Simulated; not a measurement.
## Geometry relaxation of Hf₈CuO₁₆ (part 1 of 3)

System: Hf₈CuO₁₆ (defect cell, 25 atoms in the cell).
Method: DFT PBE, scalar-relativistic, plane waves, PAW, spin-polarised.

The structure derives from a Materials Project entry. It belongs to a series of runs on one base structure; here: Cu interstitial, charge +0, atoms relaxed at the host's cell, started again with a moment of 3 μB. Figures and captions count atoms from 1; the log counts them from 0 in places.

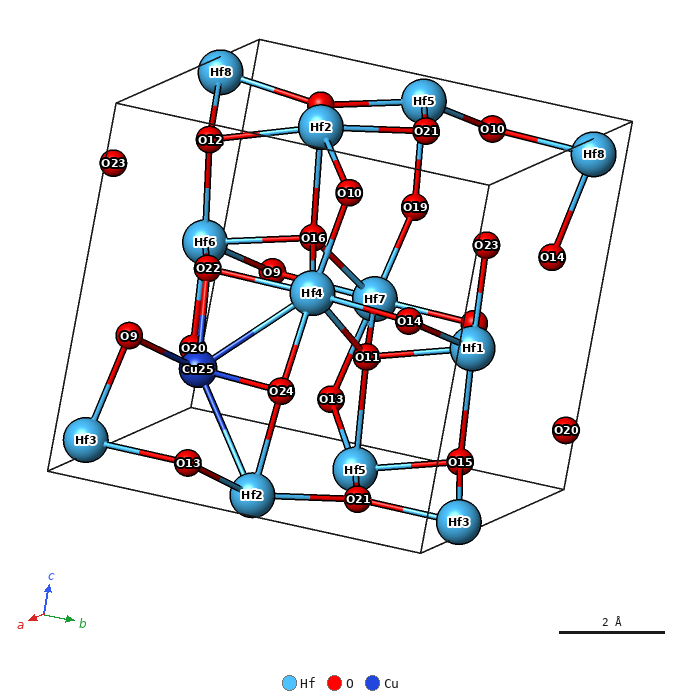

Figure 1. The structure as given in the input (ball-and-stick view of the cell of the calculation, seen slightly off an axis; atoms are numbered from 1 in the order of the input). An atom can appear more than once, as a periodic image.

## Summary

```json
{"quantity": "outcome", "value": "converged"}
{"quantity": "electrons treated", "value": "323"}
{"quantity": "free energy", "value": "−141514.0490 eV"}
{"quantity": "Fermi energy", "value": "18.003 eV"}
{"quantity": "gap on the k-point mesh", "value": "0.34 eV"}
{"quantity": "net moment of the cell", "value": "1.00 μB"}
{"quantity": "integrated absolute moment", "value": "1.05 μB"}
{"quantity": "final volume", "value": "283.84 Å³"}
{"quantity": "largest force (length of the vector) at the end", "value": "0.026 eV/Å"}
{"quantity": "hardware", "value": "4 threads of Intel Xeon @ 2.50GHz (Skylake/Cascade Lake), 32 GiB of memory available, shared host"}
{"quantity": "wall time", "value": "59 s (CPU time 3.7 min)"}
{"quantity": "peak memory", "value": "1.5 GiB"}
```

## Notes

Semilocal DFT without U tends to delocalise the d electrons of such compounds and to underestimate the gap. Spin–orbit coupling is left out, which matters for Hf.

## Input file
```yaml
crystal:
  lattice:
    - [4.2677684493, 0.0, 5.2713767281]
    - [-5.1608917111, 5.2122247887, 0.0053656089]
    - [-5.1608917111, -5.2122247887, 0.0053656089]
  atoms:
    - { symbol: Hf, position: [0.7069338895, 0.9363563829, 0.4915330047] }
    - { symbol: Hf, position: [0.6928208598, 0.4350025845, 0.9784762733] }
    - { symbol: Hf, position: [0.7829773163, 0.0098532434, 0.0494154251] }
    - { symbol: Hf, position: [0.7983861631, 0.5285098475, 0.5667370359] }
    - { symbol: Hf, position: [0.2826068012, 0.5488886408, 0.0027360868] }
    - { symbol: Hf, position: [0.2844591082, 0.0535535371, 0.5100370628] }
    - { symbol: Hf, position: [0.2114192136, 0.4933020066, 0.4411695326] }
    - { symbol: Hf, position: [0.2044178418, 0.9850810111, 0.9427383836] }
    - { symbol: O, position: [0.9732080267, 0.1361154758, 0.3942098554] }
    - { symbol: O, position: [0.9743140465, 0.6344774669, 0.8937108145] }
    - { symbol: O, position: [0.5184191594, 0.6035094588, 0.3618079819] }
    - { symbol: O, position: [0.5095565135, 0.0920054591, 0.836713206] }
    - { symbol: O, position: [0.0182265681, 0.3632598705, 0.1065576385] }
    - { symbol: O, position: [0.0156383139, 0.863668305, 0.6032927997] }
    - { symbol: O, position: [0.4698901152, 0.8782835244, 0.1296536275] }
    - { symbol: O, position: [0.474259188, 0.3938379201, 0.6311567514] }
    - { symbol: O, position: [0.3488672673, 0.807737821, 0.4682860743] }
    - { symbol: O, position: [0.3232286659, 0.2992002663, 0.9440935509] }
    - { symbol: O, position: [0.1484790044, 0.5308361402, 0.688222188] }
    - { symbol: O, position: [0.1485335835, 0.0268233865, 0.1923882488] }
    - { symbol: O, position: [0.6431368944, 0.6907113913, 0.0162499442] }
    - { symbol: O, position: [0.6614457276, 0.2002329792, 0.5369458369] }
    - { symbol: O, position: [0.8402766254, 0.9677869721, 0.8021076578] }
    - { symbol: O, position: [0.8680157543, 0.5185796205, 0.3103706002] }
    - { symbol: Cu, position: [0.6478502799, 0.2193528294, 0.266433858], spin: 3.0 }
  host:
    lattice:
      - [5.1608917111, 0.0, -0.0053656089]
      - [0.0, 5.2122247887, 0.0]
      - [-0.8931232618, 0.0, 5.276742337]
    atoms:
      - { symbol: Hf, position: [0.2757330348, 0.4570661439, 0.7083664605] }
      - { symbol: Hf, position: [0.7242669652, 0.9570661439, 0.7916335395] }
      - { symbol: Hf, position: [0.7242669652, 0.5429338561, 0.2916335395] }
      - { symbol: Hf, position: [0.2757330348, 0.0429338561, 0.2083664605] }
      - { symbol: O, position: [0.4491796398, 0.7427846103, 0.9766585741] }
      - { symbol: O, position: [0.5508203602, 0.2427846103, 0.5233414259] }
      - { symbol: O, position: [0.5508203602, 0.2572153897, 0.0233414259] }
      - { symbol: O, position: [0.4491796398, 0.7572153897, 0.4766585741] }
      - { symbol: O, position: [0.0671299973, 0.3286669069, 0.3484001833] }
      - { symbol: O, position: [0.9328700027, 0.8286669069, 0.1515998167] }
      - { symbol: O, position: [0.9328700027, 0.6713330931, 0.6515998167] }
      - { symbol: O, position: [0.0671299973, 0.1713330931, 0.8484001833] }
basis:
  ecutwfc: 420
  xc_grid: 2
kpoints:
  mp_grid: { grid: [2, 2, 2], shift: [0.5, 0.5, 0.5] }
hamiltonian:
  xc: pbe
scf:
  occupations: { method: gaussian, width: 0.01 }
output:
  forces: true
  stress: false
  eigenvalues: true
  populations: true
  charged_corrections: { defect_position: [0.54166667, 0.1875, 0.1875] }
  write_density: true
  write_potential: true
  elf: true
  volumetric_format: npy
magnetization:
  spin_polarized: true
relax:
  adjacent_minimum: "off"
  f_tol: 0.025
  max_steps: 45
```

Run as:
```bash
dft run input.yaml --threads 4 --pin off --max-ram 10240MiB --backend cpu --events-out ev --progress --plain --runs-dir out
```

## What the program printed
```
Engine: dft, x86_64-unknown-linux-gnu
Pseudopotentials: kind: paw
Pseudopotential: Hf, paw, valence charge 26, recommended cutoff 420 eV (normal), Hf.paw
Pseudopotential: O, paw, valence charge 6, recommended cutoff 420 eV (normal), O.paw
Pseudopotential: Cu, paw, valence charge 19, recommended cutoff 420 eV (normal), Cu.paw
Functional definition: PBE
  parameter kappa = 0.804
  parameter beta = 0.06672455060314922
  exchange = pbe_x(kappa = kappa, mu = beta*pi^2/3)
  correlation = pbe_c(beta = beta)
Crystal: 25 atoms, lattice volume = 283.836 Å³
Basis set: ecut = 420 eV, 5549 PW (Γ), exchange–correlation on 96×100×100 points (8 copies of the dense FFT grid, shifted against one another)
Bands: 196, of which v1, the nominal top of the filled ones, is band 162 counted from 1 (161 counted from 0)
Symmetry: 1 space group operations
Space group: P1 (ITA 1), of the structure as read, at distance tolerance 6.6e-5 Å
Magnetic group: BNS 1.1 (UNI 1), of the structure as read, at distance tolerance 6.6e-5 Å
k-points: 4 of 8 (time reversal used)
Non-local potential: Hf, projectors of the file, l = 0: 3, l = 1: 2, l = 2: 2, l = 3: 3
Non-local potential: O, projectors of the file, l = 0: 2, l = 1: 2, l = 2: 1
Non-local potential: Cu, projectors of the file, l = 0: 3, l = 1: 2, l = 2: 3, l = 3: 1
PAW form: soft (Blöchl's): semilocal exchange-correlation on the pseudo side does not see the compensation charge
PAW one-centre angular grid: Hf, 590 points (default); XC on 64 Gauss nodes
PAW one-centre angular grid: O, 110 points (default); XC on 64 Gauss nodes
PAW one-centre angular grid: Cu, 590 points (default); XC on 64 Gauss nodes
Initial density: superposition of atomic densities (chi_scale 0.1, normalization cell, long waves kept (reshape's long-wave potential 0.07 eV rms))
Starting moments: Σ|m| = 3 μB on 1 of 25 sites
Initial wavefunctions: pseudopotential atomic-orbital guess
Functional: x = pbe(κ = 0.804, μ = 0.2195149727645171), c = pbe(β = 0.06672455060314922)
SCF iter   1: F=—  HF=-141520.162112 eV  |F-HF|=—  |Δ(HF+E_count)|=         —  Δρ=1.12e-1 (↑1.12e-1 ↓4.76e-2)  dr2=4.92e1  dr2_m=6.18e0  M=1.000 μB ∫|m|=1.776 μB  β_m=0.30  ethr=3.10e-3  ⟨swp⟩=5.8  Hψ=4613  notcnv=0  defer=154
preconditioner: auto → Resta (q_TF=auto, 2.788 Å⁻¹)  ε∞=5.2  [insulator: Δε(μ)=0.655 eV  Ē_g=18.543 eV  σ=0.010 eV  W_gap=1.00  n_scr=108 (ndim 8)  ℏωp=38.1 eV  f_vac=0.010  D(μ)=0.00/eV (n_scr^D=0)  ε∞_Penn≈5.2]
spin=Collinear: Resta preconditioning applied to the charge; magnetization (m = ρ↑ − ρ↓) channel mixes plain (no charge-response kernel on spin).
SCF iter   2: F=—  HF=-141516.712141 eV  |F-HF|=—  |Δ(HF+E_count)|=    3.45e0  Δρ=9.82e-2 (↑4.90e-2 ↓9.82e-2)  dr2=1.33e1  dr2_m=1.19e1  M=1.000 μB ∫|m|=1.038 μB  β_m=0.30  ethr=3.10e-3  ⟨swp⟩=4.0  Hψ=3604  notcnv=0  defer=234
SCF iter   3: F=—  HF=-141514.599969 eV  |F-HF|=—  |Δ(HF+E_count)|=    2.11e0  Δρ=4.97e-2 (↑4.97e-2 ↓4.55e-2)  dr2=4.78e0  dr2_m=4.85e0  M=1.000 μB ∫|m|=1.073 μB  β_m=0.30  ethr=3.10e-3  ⟨swp⟩=2.9  Hψ=3158  notcnv=0  defer=234
SCF iter   4: F=—  HF=-141513.787963 eV  |F-HF|=—  |Δ(HF+E_count)|=   8.12e-1  Δρ=4.05e-2 (↑4.05e-2 ↓2.50e-2)  dr2=1.16e0  dr2_m=2.63e0  M=1.000 μB ∫|m|=1.070 μB  β_m=0.30  ethr=1.48e-3  ⟨swp⟩=3.0  Hψ=2824  notcnv=0  defer=234
SCF iter   5: F=—  HF=-141513.887796 eV  |F-HF|=—  |Δ(HF+E_count)|=   9.98e-2  Δρ=3.60e-2 (↑1.84e-2 ↓3.60e-2)  dr2=8.03e-1  dr2_m=1.88e0  M=1.000 μB ∫|m|=1.035 μB  β_m=0.30  ethr=3.60e-4  ⟨swp⟩=2.8  Hψ=2952  notcnv=0  defer=234
SCF iter   6: F=—  HF=-141513.910584 eV  |F-HF|=—  |Δ(HF+E_count)|=   2.28e-2  Δρ=1.93e-2 (↑1.89e-2 ↓1.93e-2)  dr2=5.77e-2  dr2_m=9.28e-1  M=1.000 μB ∫|m|=1.036 μB  β_m=0.30  ethr=2.49e-4  ⟨swp⟩=2.5  Hψ=2920  notcnv=0  defer=234
SCF iter   7: F=—  HF=-141513.971680 eV  |F-HF|=—  |Δ(HF+E_count)|=   6.11e-2  Δρ=1.59e-2 (↑1.59e-2 ↓1.19e-2)  dr2=3.57e-2  dr2_m=5.01e-1  M=1.000 μB ∫|m|=1.033 μB  β_m=0.30  ethr=1.79e-5  ⟨swp⟩=3.0  Hψ=2508  notcnv=0  defer=234
Mixer restart at iter 7: flushing history
spin-set hold released at iteration 7 (site moments contracting): the magnetisation degrees of freedom join the quasi-Newton model from the next iteration; the mixer history was flushed
SCF iter   8: F=—  HF=-141514.002227 eV  |F-HF|=—  |Δ(HF+E_count)|=   3.05e-2  Δρ=1.08e-2 (↑1.06e-2 ↓1.08e-2)  dr2=3.43e-3  dr2_m=2.96e-1  M=1.000 μB ∫|m|=1.031 μB  β_m=0.65  ethr=1.10e-5  ⟨swp⟩=2.9  Hψ=2693  notcnv=0  defer=234
SCF iter   9: F=—  HF=-141514.193309 eV  |F-HF|=—  |Δ(HF+E_count)|=   1.91e-1  Δρ=1.08e-2 (↑1.08e-2 ↓9.87e-3)  dr2=7.89e-1  dr2_m=1.23e-3  M=1.000 μB ∫|m|=1.030 μB  β_m=0.65  ethr=1.06e-6  ⟨swp⟩=4.5  Hψ=4469  notcnv=0  defer=234
SCF iter  10: F=—  HF=-141514.048870 eV  |F-HF|=—  |Δ(HF+E_count)|=   1.44e-1  Δρ=5.62e-4 (↑5.62e-4 ↓4.42e-4)  dr2=1.89e-3  dr2_m=1.01e-4  M=1.000 μB ∫|m|=1.030 μB  β_m=0.73  ethr=1.06e-6  ⟨swp⟩=4.5  Hψ=4452  notcnv=0  defer=234
SCF iter  11: F=—  HF=-141514.049007 eV  |F-HF|=—  |Δ(HF+E_count)|=   1.37e-4  Δρ=3.65e-4 (↑2.20e-4 ↓3.65e-4)  dr2=7.44e-4  dr2_m=2.75e-5  M=1.000 μB ∫|m|=1.030 μB  β_m=0.74  ethr=5.85e-7  ⟨swp⟩=2.0  Hψ=2626  notcnv=0  defer=234
SCF iter  12: F=—  HF=-141514.048982 eV  |F-HF|=—  |Δ(HF+E_count)|=   2.48e-5  Δρ=1.82e-4 (↑9.76e-5 ↓1.82e-4)  dr2=1.86e-4  dr2_m=8.16e-6  M=1.000 μB ∫|m|=1.030 μB  β_m=0.70  ethr=2.30e-7  ⟨swp⟩=2.0  Hψ=2594  notcnv=0  defer=234
SCF iter  13: F=—  HF=-141514.048973 eV  |F-HF|=—  |Δ(HF+E_count)|=   9.64e-6  Δρ=3.60e-5 (↑3.60e-5 ↓3.03e-5)  dr2=1.16e-5  dr2_m=1.94e-7  M=1.000 μB ∫|m|=1.030 μB  β_m=0.75  ethr=4.84e-9  ⟨swp⟩=16.8  Hψ=15369  notcnv=0
SCF iter  14: F=-141514.048976 eV  HF=-141514.048978 eV  |F-HF|=1.94e-6  |Δ(HF+E_count)|=   5.48e-6  Δρ=3.13e-5 (↑2.59e-5 ↓3.13e-5)  dr2=7.90e-6  dr2_m=4.89e-8  M=1.000 μB ∫|m|=1.030 μB  ethr=3.59e-9  ⟨swp⟩=10.9  Hψ=14420  notcnv=0
SCF 1 converged in 14 iterations: F = -141514.048976 eV  dr2 = 7.90e-6
  greatest PAW one-centre occupation: 1.000 electrons in one spin orbital (limit 2), on the Cu atom at site 24 (counted from 0), in its partial waves of l = 0
relax step   1: F+E_penalty+E_count = -141514.04897618 eV  Δ(F+E_penalty+E_count) = +0.000e0 eV  max|allowed force component| = 2.020e-2 eV/Å  Δτ_max = 0.0000 Å  (14 SCF iters, dr2 threshold 1.56e-5 eV, accepted)
Initial density: handed on by an earlier stage of this run
Starting moments: Σ|m| = 3 μB on 1 of 25 sites; this step starts from the density that it was given
Initial wavefunctions: those handed on with the density
iter 1 solved again at ethr=2.45e-9 eV; its pass at ethr=3.10e-3 eV (dr2=7.91e-6 eV) is discarded
SCF iter   1: F=—  HF=-141514.048978 eV  |F-HF|=—  |Δ(HF+E_count)|=         —  Δρ=3.13e-5 (↑2.59e-5 ↓3.13e-5)  dr2=7.91e-6  dr2_m=4.89e-8  M=1.000 μB ∫|m|=1.030 μB  β_m=0.30  ethr=2.45e-9  ⟨swp⟩=1.0  Hψ=3680  notcnv=0
preconditioner: auto → Resta (q_TF=auto, 2.788 Å⁻¹)  ε∞=5.6  [insulator: Δε(μ)=0.337 eV  Ē_g=17.837 eV  σ=0.010 eV  W_gap=1.00  n_scr=108 (ndim 8)  ℏωp=38.1 eV  f_vac=0.072  D(μ)=0.00/eV (n_scr^D=0)  ε∞_Penn≈5.6]
spin=Collinear: Resta preconditioning applied to the charge; magnetization (m = ρ↑ − ρ↓) channel mixes plain (no charge-response kernel on spin).
SCF iter   2: F=—  HF=-141514.048978 eV  |F-HF|=—  |Δ(HF+E_count)|=   9.85e-8  Δρ=1.16e-5 (↑1.05e-5 ↓1.16e-5)  dr2=2.31e-6  dr2_m=2.01e-8  M=1.000 μB ∫|m|=1.030 μB  β_m=0.36  ethr=2.45e-9  ⟨swp⟩=2.0  Hψ=2622  notcnv=0
SCF iter   3: F=—  HF=-141514.048979 eV  |F-HF|=—  |Δ(HF+E_count)|=   6.59e-7  Δρ=1.23e-5 (↑1.08e-5 ↓1.23e-5)  dr2=1.80e-6  dr2_m=1.26e-8  M=1.000 μB ∫|m|=1.030 μB  β_m=0.52  ethr=7.14e-10  ⟨swp⟩=2.0  Hψ=2616  notcnv=0
SCF iter   4: F=—  HF=-141514.048980 eV  |F-HF|=—  |Δ(HF+E_count)|=   1.01e-6  Δρ=4.74e-6 (↑4.54e-6 ↓4.74e-6)  dr2=3.79e-7  dr2_m=4.70e-10  M=1.000 μB ∫|m|=1.030 μB  β_m=0.55  ethr=5.56e-10  ⟨swp⟩=2.0  Hψ=1758  notcnv=0
SCF iter   5: F=—  HF=-141514.048980 eV  |F-HF|=—  |Δ(HF+E_count)|=   2.73e-7  Δρ=3.69e-6 (↑3.05e-6 ↓3.69e-6)  dr2=1.07e-7  dr2_m=5.09e-10  M=1.000 μB ∫|m|=1.030 μB  β_m=0.76  ethr=1.17e-10  ⟨swp⟩=2.0  Hψ=2160  notcnv=0
SCF iter   6: F=-141514.048980 eV  HF=-141514.048980 eV  |F-HF|=3.08e-8  |Δ(HF+E_count)|=   2.94e-8  Δρ=1.46e-6 (↑1.28e-6 ↓1.46e-6)  dr2=1.69e-8  dr2_m=5.80e-11  M=1.000 μB ∫|m|=1.030 μB  ethr=3.10e-11  ⟨swp⟩=9.0  Hψ=10473  notcnv=0
SCF 2 converged in 6 iterations: F = -141514.048980 eV  dr2 = 1.69e-8
relax step   2: F+E_penalty+E_count = -141514.04898016 eV  Δ(F+E_penalty+E_count) = -3.979e-6 eV  max|allowed force component| = 2.024e-2 eV/Å  Δτ_max = 0.0000 Å  (6 SCF iters, accepted)
```
